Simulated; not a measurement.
# AlCo (Pm-3m) under biaxial strain in the (111) plane, part 2 of 2

Wanted: the shifts of the zone-centre modes of AlCo (Pm-3m) with strain.

DFT LDA, scalar-relativistic, plane waves, PAW; PAW set soft_1.

So far. Step 3 (Tight relaxation): The forces vanish by symmetry and the pressure is 0.000 GPa, within the tolerances set. The cell now holds 10.90 Å³/atom.

### Step 4. Modes at rest

Phonons follow from the second derivative of the energy, found here by linear response.

The modes at rest are the reference of the series.

File input.yaml:

```yaml
crystal:
  lattice:
    - [2.7933341935, 0.0, 0.0]
    - [0.0, 2.7933341935, 0.0]
    - [0.0, 0.0, 2.7933341935]
  atoms:
    - { symbol: Al, position: [0.0, 0.0, 0.0] }
    - { symbol: Co, position: [0.5, 0.5, 0.5] }
kpoints:
  mp_grid: { grid: [16, 16, 16] }
hamiltonian:
  xc: lda
  pseudopotentials: { kind: paw, paw: { folder: soft_1 }, xc_functional: pbe }
scf:
  occupations: { method: methfessel_paxton, width: 0.2 }
output:
  eigenvalues: true
phonons:
  method: dfpt
```

The run is started by

```bash
dft run input.yaml --threads 4 --pin off --max-ram 10240MiB --backend cpu --events-out ev --progress --plain --runs-dir out
```

Numbers of over 12 decimals in the logs are rounded to 6 here.

The log of the run:

```text
[...]
Crystal: 2 atoms, lattice volume = 21.796 Å³
Basis set: ecut = 420 eV, 437 PW (Γ), exchange–correlation on 40×40×40 points (8 copies of the dense FFT grid, shifted against one another)
Bands: 14, of which v1, the nominal top of the filled ones, is band 10 counted from 1 (9 counted from 0)
Symmetry: 48 space group operations
k-points: 405 of 4096 (irreducible under 8 space group operations, time reversal used)
[...]
SCF iter   1: F=—  HF=-5577.249394 eV  |F-HF|=—  |Δ(HF+E_count)|=         —  Δρ=6.98e-2  dr2=9.39e-1  ethr=3.10e-3  ⟨swp⟩=4.1  Hψ=25925  notcnv=0
[...]
SCF iter   8: F=-5577.001083 eV  HF=-5577.001083 eV  |F-HF|=4.55e-12  |Δ(HF+E_count)|=  8.46e-11  S|Δr|=    0.00e0  Δρ=1.04e-7  dr2=1.06e-12  ethr=1.00e-12  ⟨swp⟩=5.9  Hψ=25793  notcnv=0
SCF 1 converged in 8 iterations: F = -5577.001083 eV  dr2 = 1.06e-12
[...]
DFPT response loops at Γ: preconditioner auto → Kerker (q_TF=auto, 2.689 Å⁻¹) (partly filled bands, converged f_vac=0.000); β = 1.00, the filter's whole step (`scf.mixing.beta` (0.50) is not read by the response loops under this deck's `scf.mixing.preconditioner`; to damp them name `kerker` or `kerker_dos`, under which they read `scf.mixing.beta`, and type it under 1.00, their step now; both keys bind the ground state too); Broyden in place of MSR1
SCF converged after 8 iterations
[...]
Free energy (F): -5577.001083 eV
[...]
Internal energy: -5577.002897 eV  (E = F + TS)
E sigma→0 (E₀):  -5577.001537 eV
Entropy (-TS):   0.001814 eV (0.907 meV/atom)
Fermi energy:    15.207320 eV
[...]
--- Band table (eV; the first three rows and the last of 405) ---
  k-point 0: bands = [... 6 lower, 11.9135, 14.3175, 14.3175, 14.3175, 21.4273, 21.4273, 21.4273, 24.2205]
  k-point 1: bands = [... 6 lower, 11.9358, 14.2732, 14.2732, 14.3223, 20.6645, 21.5355, 21.5355, 24.2050]
  k-point 2: bands = [... 6 lower, 12.0001, 14.1518, 14.1518, 14.3360, 19.3056, 21.8494, 21.8494, 24.1589]
  k-point 404: bands = [... 6 lower, 10.9884, 14.9497, 14.9497, 17.5848, 17.5848, 17.5848, 19.7739, 20.9398]
--- Phonons (Γ-DFPT): 2 representative perturbations + reference, on 405 of 4096 k-points (Σ response iterations 6) ---
  k mesh reduced under 8 symmetry operations, with k and −k counted as one. Each operation leaves every solved perturbation unchanged. A smaller set is not used because it would not reduce the number of displacements times k-points to solve
  ASR residual: 6.698e-6 → 0.000e0 eV/Å²; symmetrization residual: 9.187e-7 eV/Å²
  ASR residual per site (eV/Å²): 6.10e-6 6.70e-6
  Γ frequencies (cm⁻¹): 0.00 0.00 0.00 345.87 345.87 345.87
  non-analytic LO–TO correction: not included (Born effective charges unavailable; polar crystals: no LO–TO splitting at Γ)
```

Elapsed: 34 s, on 4 threads of AMD EPYC (Zen 3), shared host; peak memory 0.67 GiB.

This step gave:

```yaml
sum_rule_residual_before_enforcement: 6.70e-6 eV/Å²
point_group: m-3m
highest_optical_mode_at_the_zone_centre_no_lo_to_term: 345.9 cm⁻¹
lowest_optical_zone_centre_mode: 345.9 cm⁻¹
```

Patterns of degenerate modes are one choice out of their space. Modes at Γ, with each element's share of the kinetic energy:

| mode | frequency (cm⁻¹) | symmetry | Al % | Co % |
| --- | --- | --- | --- | --- |
| 1 | 0.0 | acoustic | 31 | 69 |
| 2 | 0.0 | acoustic | 31 | 69 |
| 3 | 0.0 | acoustic | 31 | 69 |
| 4 | 345.9 | T1u | 69 | 31 |
| 5 | 345.9 | T1u | 69 | 31 |
| 6 | 345.9 | T1u | 69 | 31 |

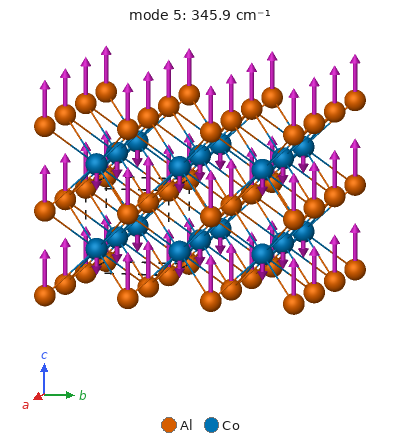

Displacement patterns of mode 5 at Γ; arrows are exaggerated. 3×3×2 cells are drawn. Some periodic images of atoms are drawn too.

Before it was imposed, the acoustic sum rule was missed by 6.7e-6 eV/Å². Small misses are needed for a sound result but don't prove that mesh and cutoff are converged. The lowest optical mode is real, 346 cm⁻¹.

### Step 5. A member of the series: biaxial strain of +4 % in the (111) plane

The cell takes a biaxial strain of +4 % in the (111) plane. The strained lengths are held, while the rest of the cell and the atoms relax.

input.yaml, the sections that differ from step 4:

```yaml
crystal:
  lattice:
    - [2.8560657731, -0.0490017881, -0.0490017881]
    - [-0.0490017881, 2.8560657731, -0.0490017881]
    - [-0.0490017881, -0.0490017881, 2.8560657731]
  atoms:
    - { symbol: Al, position: [0.0, 0.0, 0.0] }
    - { symbol: Co, position: [0.5, 0.5, 0.5] }
  conventional_axes: [[1, -1, 0], [0, 1, -1], [1, 1, 1]]
output:
  forces: true
  stress: true
  eigenvalues: true
relax:
  adjacent_minimum: "off"
  f_tol: 0.001
  max_steps: 60
  cell: { stress_tol: 0.01, fix: [a, b, gamma] }
# kpoints, hamiltonian, scf: as in step 4
# phonons: removed
```

The log of the run:

```text
[...]
Crystal: 2 atoms, lattice volume = 23.276 Å³
Basis set: ecut = 420 eV, 455 PW (Γ)
Bands: 14, of which v1, the nominal top of the filled ones, is band 10 counted from 1 (9 counted from 0)
Symmetry: 12 space group operations
[...]
k-points: 417 of 4096
[...]
k-point 416: bands = [... 6 lower, 10.2938, 13.8544, 13.8544, 16.2281, 16.2281, 16.7260, 18.4199, 19.2974]
--- Relaxed structure (4 steps of the walk, 4 accepted, 1 SCFs on fresh bases) ---
[...]
cell:  # Å, volume = 23.1967 Å³
    - [2.852915, -0.052153, -0.052153]
    - [-0.052153, 2.852915, -0.052153]
    - [-0.052153, -0.052153, 2.852915]
  atoms:
    - { symbol: Al, position: [0, 0, 0] }
    - { symbol: Co, position: [0.500000, 0.500000, 0.500000] }
[key lines of the parts left out:]
SCF converged after 4 iterations
Free energy (F): -5576.907674 eV
Fermi energy:    14.091699 eV
P = ⅓ Tr σ = -10.6782 GPa (-106.782 kbar)
```

Elapsed: 46 s, on 4 threads; peak memory 0.47 GiB.

Step by step:

| step | energy less that of the first step (eV) | largest force component (eV/Å) | pressure (GPa) | volume (Å³) |
| --- | --- | --- | --- | --- |
| 1 | 0.0000 | 0.0000 | -11.30 | 23.28 |
| 2 | -0.0003 | 0.0000 | -10.99 | 23.24 |
| 3 | -0.0004 | 0.0000 | -10.67 | 23.20 |
| 4 | -0.0004 | 0.0000 | -10.68 | 23.20 |
| 5* | -0.0004 | 0.0000 | -10.68 | 23.20 |

Relaxation steps marked * repeat the geometry before them on a plane-wave basis chosen anew for their cell, so energy and pressure can jump there.

The run keeps the 12 symmetry operations that it works with, so distortions that break them were not tested.

| conventional cell, symmetrised | before | after | change |
| --- | --- | --- | --- |
| a (Å) | 4.108 | 4.108 | -0.0 % |
| b (Å) | 4.108 | 4.108 | -0.0 % |
| c (Å) | 4.777 | 4.761 | -0.3 % |
| volume (Å³/atom) | 11.64 | 11.60 | -0.3 % |

Final coordinates:

```cif
data_structure
_symmetry_space_group_name_H-M 'P 1'
_symmetry_Int_Tables_number 1
_cell_length_a 2.8539
_cell_length_b 2.8539
_cell_length_c 2.8539
_cell_angle_alpha 92.075
_cell_angle_beta 92.075
_cell_angle_gamma 92.075
_cell_volume 23.20
loop_
_atom_site_label
_atom_site_type_symbol
_atom_site_fract_x
_atom_site_fract_y
_atom_site_fract_z
_atom_site_occupancy
Al1 Al 0.00000 0.00000 0.00000 1
Co2 Co 0.50000 0.50000 0.50000 1
```

Numbers from this step:

| Item | Value |
| --- | --- |
| pressure | -10.68 GPa |
| volume per atom | 11.60 Å³ |

The forces vanish by symmetry.

The cell shrank by 0.3 % in volume.

### Step 6. Zone-centre modes of the member: biaxial strain of +4 % in the (111) plane

The zone-centre modes follow for biaxial strain of +4 % in the (111) plane.

input.yaml, the sections that differ from step 5:

```yaml
crystal:
  lattice:
    - [2.8529146814, -0.0521528798, -0.0521528798]
    - [-0.0521528798, 2.8529146814, -0.0521528798]
    - [-0.0521528798, -0.0521528798, 2.8529146814]
  atoms:
    - { symbol: Al, position: [0.0, 0.0, 0.0] }
    - { symbol: Co, position: [0.5, 0.5, 0.5] }
output:
  eigenvalues: true
phonons:
  method: dfpt
# kpoints, hamiltonian, scf: as in step 5
# relax: removed
```

The log of the run:

```text
[...]
Crystal: 2 atoms, lattice volume = 23.197 Å³
Basis set: ecut = 420 eV, 455 PW (Γ), exchange–correlation on 40×40×40 points (8 copies of the dense FFT grid, shifted against one another)
Bands: 14, of which v1, the nominal top of the filled ones, is band 10 counted from 1 (9 counted from 0)
Symmetry: 12 space group operations
k-points: 1098 of 4096 (irreducible under 2 space group operations, time reversal used)
[...]
SCF iter   1: F=—  HF=-5577.192728 eV  |F-HF|=—  |Δ(HF+E_count)|=         —  Δρ=8.20e-2  dr2=1.39e0  ethr=3.10e-3  ⟨swp⟩=4.0  Hψ=69943  notcnv=0
[...]
SCF iter   8: F=-5576.907674 eV  HF=-5576.907674 eV  |F-HF|=5.46e-12  |Δ(HF+E_count)|=  9.93e-10  S|Δr|=    0.00e0  Δρ=2.00e-7  dr2=3.12e-12  ethr=1.00e-12  ⟨swp⟩=4.0  Hψ=75580  notcnv=0
SCF 1 converged in 8 iterations: F = -5576.907674 eV  dr2 = 3.12e-12
[...]
SCF converged after 8 iterations
[...]
Free energy (F): -5576.907674 eV
[...]
Internal energy: -5576.909275 eV  (E = F + TS)
E sigma→0 (E₀):  -5576.908074 eV
Entropy (-TS):   0.001601 eV (0.800 meV/atom)
Fermi energy:    14.091699 eV
[...]
--- Band table (eV; the first three rows and the last of 1098) ---
  k-point 0: bands = [... 6 lower, 11.1096, 13.1663, 13.3349, 13.3349, 19.8080, 20.1443, 20.1443, 22.8997]
  k-point 1: bands = [... 6 lower, 11.1298, 13.1376, 13.2962, 13.3262, 19.2767, 20.0535, 20.2432, 22.8909]
  k-point 2: bands = [... 6 lower, 11.1879, 13.0420, 13.1897, 13.3197, 17.9823, 20.3369, 20.5301, 22.8657]
  k-point 1097: bands = [... 6 lower, 10.2938, 13.8544, 13.8544, 16.2281, 16.2281, 16.7260, 18.4199, 19.2974]
[...]
ASR residual: 6.729e-5 → 0.000e0 eV/Å²; symmetrization residual: 2.151e-6 eV/Å²
  ASR residual per site (eV/Å²): 5.22e-5 6.73e-5
  Γ frequencies (cm⁻¹): 0.00 0.00 0.00 278.83 278.83 364.26
[...]
```

It took 1.7 min on 4 threads; peak memory 1.3 GiB.

This step gave:

* sum-rule residual before enforcement: 6.73e-5 eV/Å²
* point group: -3m
* highest optical mode at the zone centre (no LO-TO term): 364.3 cm⁻¹
* lowest optical zone-centre mode: 278.8 cm⁻¹

Patterns of degenerate modes are one choice out of their space. The modes at Γ (shares of kinetic energy by element, %):

| mode | frequency (cm⁻¹) | symmetry | Al % | Co % |
| --- | --- | --- | --- | --- |
| 1 | 0.0 | acoustic | 31 | 69 |
| 2 | 0.0 | acoustic | 31 | 69 |
| 3 | 0.0 | acoustic | 31 | 69 |
| 4 | 278.8 | Eu | 69 | 31 |
| 5 | 278.8 | Eu | 69 | 31 |
| 6 | 364.3 | A2u | 69 | 31 |

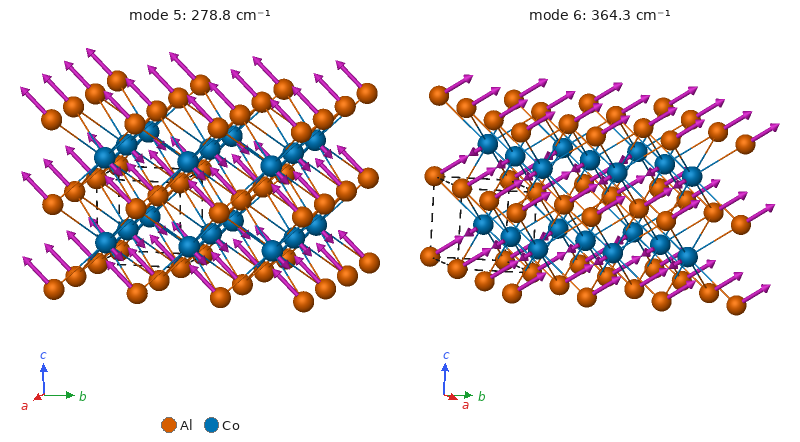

Displacement patterns of modes 5 and 6 at Γ; arrows are exaggerated. 3×3×2 cells are drawn. Some periodic images of atoms are drawn too.

The lowest optical mode is real, 279 cm⁻¹, and the highest lies at 364.3 cm⁻¹.

For the highest optical mode at the zone centre (no LO-TO term), step 4 gave 346 cm⁻¹; this run, with strain 4 %, gives 364 cm⁻¹ (+5 %).

### Step 7. A member of the series: biaxial strain of -4 % in the (111) plane

The cell takes a biaxial strain of -4 % in the (111) plane. The strained lengths are held, while the rest of the cell and the atoms relax.

input.yaml, the sections that differ from step 6:

```yaml
crystal:
  lattice:
    - [2.7350129464, 0.0534121206, 0.0534121206]
    - [0.0534121206, 2.7350129464, 0.0534121206]
    - [0.0534121206, 0.0534121206, 2.7350129464]
  atoms:
    - { symbol: Al, position: [0.0, 0.0, 0.0] }
    - { symbol: Co, position: [0.5, 0.5, 0.5] }
  conventional_axes: [[1, -1, 0], [0, 1, -1], [1, 1, 1]]
output:
  forces: true
  stress: true
  eigenvalues: true
relax:
  adjacent_minimum: "off"
  f_tol: 0.001
  max_steps: 60
  cell: { stress_tol: 0.01, fix: [a, b, gamma] }
# kpoints, hamiltonian, scf: as in step 6
# phonons: removed
```

The log of the run:

```text
[...]
Crystal: 2 atoms, lattice volume = 20.436 Å³
Basis set: ecut = 420 eV, 407 PW (Γ)
Bands: 14, of which v1, the nominal top of the filled ones, is band 10 counted from 1 (9 counted from 0)
Symmetry: 12 space group operations
[...]
k-points: 417 of 4096
[...]
k-point 416: bands = [... 6 lower, 11.8435, 15.9858, 15.9858, 17.8205, 19.0320, 19.0320, 21.6056, 21.6980]
--- Relaxed structure (4 steps of the walk, 4 accepted, 1 SCFs on fresh bases) ---
[...]
cell:  # Å, volume = 20.5824 Å³
    - [2.741820, 0.060219, 0.060219]
    - [0.060219, 2.741820, 0.060219]
    - [0.060219, 0.060219, 2.741820]
  atoms:
    - { symbol: Al, position: [0, 0, 0] }
    - { symbol: Co, position: [0.500000, 0.500000, 0.500000] }
[key lines of the parts left out:]
SCF converged after 5 iterations
Free energy (F): -5576.889814 eV
Fermi energy:    16.273111 eV
P = ⅓ Tr σ = 14.4042 GPa (144.042 kbar)
```

Elapsed: 41 s, on 4 threads; peak memory 0.46 GiB; 92 s of CPU time.

Relaxation path:

| step | energy less that of the first step (eV) | largest force component (eV/Å) | pressure (GPa) | volume (Å³) |
| --- | --- | --- | --- | --- |
| 1 | 0.0000 | 0.0000 | 16.13 | 20.44 |
| 2 | -0.0009 | 0.0000 | 15.36 | 20.50 |
| 3 | -0.0012 | 0.0000 | 14.43 | 20.58 |
| 4 | -0.0012 | 0.0000 | 14.40 | 20.58 |
| 5* | -0.0013 | 0.0000 | 14.40 | 20.58 |

Relaxation steps marked * repeat the geometry before them on a plane-wave basis chosen anew for their cell, so energy and pressure can jump there.

Forces are held to the 12 operations that the run works with; a distortion that breaks them can't arise in this run.

| conventional cell, symmetrised | before | after | change |
| --- | --- | --- | --- |
| a (Å) | 3.792 | 3.792 | +0.0 % |
| b (Å) | 3.792 | 3.792 | +0.0 % |
| c (Å) | 4.922 | 4.958 | +0.7 % |
| volume (Å³/atom) | 10.22 | 10.29 | +0.7 % |

Final coordinates:

```xyz
2
Lattice="2.7418 0.0602 0.0602 0.0602 2.7418 0.0602 0.0602 0.0602 2.7418" Properties=species:S:1:pos:R:3 pbc="T T T"
Al    0.0000    0.0000    0.0000
Co    1.4311    1.4311    1.4311
```

Numbers from this step:

| Property | Result |
| --- | --- |
| pressure | 14.40 GPa |
| volume per atom | 10.29 Å³ |

The forces vanish by symmetry.

### Step 8. Zone-centre modes of the member: biaxial strain of -4 % in the (111) plane

The zone-centre modes follow for biaxial strain of -4 % in the (111) plane.

input.yaml, the sections that differ from step 7:

```yaml
crystal:
  lattice:
    - [2.7418196303, 0.0602188045, 0.0602188045]
    - [0.0602188045, 2.7418196303, 0.0602188045]
    - [0.0602188045, 0.0602188045, 2.7418196303]
  atoms:
    - { symbol: Al, position: [0.0, 0.0, 0.0] }
    - { symbol: Co, position: [0.5, 0.5, 0.5] }
output:
  eigenvalues: true
phonons:
  method: dfpt
# kpoints, hamiltonian, scf: as in step 7
# relax: removed
```

The log of the run:

```text
[...]
Crystal: 2 atoms, lattice volume = 20.582 Å³
Basis set: ecut = 420 eV, 419 PW (Γ), exchange–correlation on 40×40×40 points (8 copies of the dense FFT grid, shifted against one another)
Bands: 14, of which v1, the nominal top of the filled ones, is band 10 counted from 1 (9 counted from 0)
Symmetry: 12 space group operations
k-points: 1098 of 4096 (irreducible under 2 space group operations, time reversal used)
[...]
k-point 2: bands = [... 6 lower, 12.7861, 15.0300, 15.1293, 15.3572, 20.6289, 23.1697, 23.3839, 25.4949]
  k-point 1097: bands = [... 6 lower, 11.8435, 15.9858, 15.9858, 17.8205, 19.0320, 19.0320, 21.6056, 21.6980]
[...]
ASR residual: 1.280e-5 → 0.000e0 eV/Å²; symmetrization residual: 8.136e-7 eV/Å²
  ASR residual per site (eV/Å²): 5.71e-6 1.28e-5
  Γ frequencies (cm⁻¹): 0.00 0.00 0.00 320.54 413.73 413.73
[...]
[key lines of the parts left out:]
SCF converged after 9 iterations
Free energy (F): -5576.889814 eV
Fermi energy:    16.273112 eV
```

It took 93 s on 4 threads; peak memory 1.2 GiB; 3.5 min of CPU time.

This step gave:

```yaml
sum_rule_residual_before_enforcement: 1.28e-5 eV/Å²
highest_optical_mode_at_the_zone_centre_no_lo_to_term: 413.7 cm⁻¹
lowest_optical_zone_centre_mode: 320.5 cm⁻¹
```

Patterns of degenerate modes are one choice out of their space. The modes at Γ (shares of kinetic energy by element, %):

| mode | frequency (cm⁻¹) | symmetry | Al % | Co % |
| --- | --- | --- | --- | --- |
| 1 | 0.0 | acoustic | 31 | 69 |
| 2 | 0.0 | acoustic | 31 | 69 |
| 3 | 0.0 | acoustic | 31 | 69 |
| 4 | 320.5 | A2u | 69 | 31 |
| 5 | 413.7 | Eu | 69 | 31 |
| 6 | 413.7 | Eu | 69 | 31 |

The lowest optical mode is real, 321 cm⁻¹, and the highest lies at 413.7 cm⁻¹.

For the highest optical mode at the zone centre (no LO-TO term), step 4 gave 346 cm⁻¹; this run, with strain -4 %, gives 414 cm⁻¹ (+20 %).

### Step 9. All members side by side

The members are set side by side, also those not shown above.

Stress is positive in compression; energies are extrapolated to zero smearing, and E0 is that at rest; the edges not held and the atoms are relaxed in each cell; all runs use 16×16×16 k points and Methfessel-Paxton smearing of 0.2 eV. State of the crystal along the series:

| strain (%) | in-plane stress (GPa) | free strain along [111] (%) | E - E0 (meV/atom) |
| --- | --- | --- | --- |
| -4 | 21.6 | 2.467 | 55.59 |
| -3 | 15.71 | 1.736 | 30.63 |
| -2 | 10.12 | 1.093 | 13.31 |
| -1 | 4.874 | 0.5181 | 3.243 |
| 0 | 3.14e-4 | 0 | 0 |
| 1 | -4.512 | -0.4674 | 3.127 |
| 2 | -8.681 | -0.8871 | 12.21 |
| 3 | -12.52 | -1.263 | 26.88 |
| 4 | -16.02 | -1.601 | 46.73 |

Optical modes are counted from below at rest and tracked from member to member by their patterns, and modes that stay within 0.3 cm⁻¹ of each other stand once; labels, where given, are those at rest; the edges not held and the atoms are relaxed in each cell; all runs use 16×16×16 k points and Methfessel-Paxton smearing of 0.2 eV. Optical modes along the series:

| strain (%) | optical mode 1 T1u, doublet (cm⁻¹) | optical mode 2 T1u, singlet (cm⁻¹) |
| --- | --- | --- |
| -4 | 413.7 | 320.5 |
| -3 | 396.8 | 327.6 |
| -2 | 379.8 | 334.1 |
| -1 | 362.8 | 340.1 |
| 0 | 345.9 | 345.9 |
| 1 | 329 | 351.2 |
| 2 | 312.2 | 356 |
| 3 | 295.5 | 360.4 |
| 4 | 278.8 | 364.3 |

Value and slope at zero strain of a cubic (a lower polynomial where under five rows exist) through the rows within 2 % of rest. Slopes at rest:

| mode | frequency (cm⁻¹) | shift per percent of strain (cm⁻¹) | shift per GPa of compressive stress (cm⁻¹) |
| --- | --- | --- | --- |
| optical mode 1 T1u, doublet | 345.9 | -16.93 | 3.61 |
| optical mode 2 T1u, singlet | 345.9 | 5.53 | -1.18 |

### Step 10. Outcome

| Property | Result |
| --- | --- |
| members | 9 |
| highest optical mode at the zone centre (no LO-TO term), at rest | 345.9 cm⁻¹ |
| biaxial modulus in the (111) plane | 469 GPa |
| optical mode 1 T1u, doublet, shift per percent | -16.93 cm⁻¹ |
| optical mode 2 T1u, singlet, shift per percent | 5.53 cm⁻¹ |

The stress changes by 4.69 GPa for each percent, a biaxial modulus of 469 GPa in the (111) plane. For each percent the free edge responds with -0.49 %. The strain lowers the symmetry: the level at 345.9 cm⁻¹ splits, into 413.7 and 320.5 cm⁻¹ at -4 %. The fastest shift in the table of slopes is -16.9 cm⁻¹ for each percent (optical mode 1 T1u, doublet), or 3.6 cm⁻¹ for each GPa of compressive stress. For small strain, the measured shift of a line that Raman or infrared light can see, divided by its slope, estimates the stress, if the state of stress is of this kind. These are harmonic frequencies at zero temperature: anharmonic shifts, linewidths and thermal expansion are left out. With no gap, or one that is small against the smearing, the frequencies hang on the k mesh and the smearing, most of all near Kohn anomalies. The runs are without spin polarisation, although Co often carries a moment. The PAW files were made for PBE; the program adapts parts of them to the functional of the run, but their partial waves stay those of PBE, an approximation that was not tested in this session. Only the zone centre was solved, so an instability at another wavevector cannot show here.

[Logs are printed without paths, hosts, clocks, repeated set-up lines and the standing remarks that a program may print on its own settings, such as how far it seeks lower states.]

[Hosts, paths, dates, database ids (printed as entryN), source tags and the programs' standing remarks are cut or masked in the printed files.]
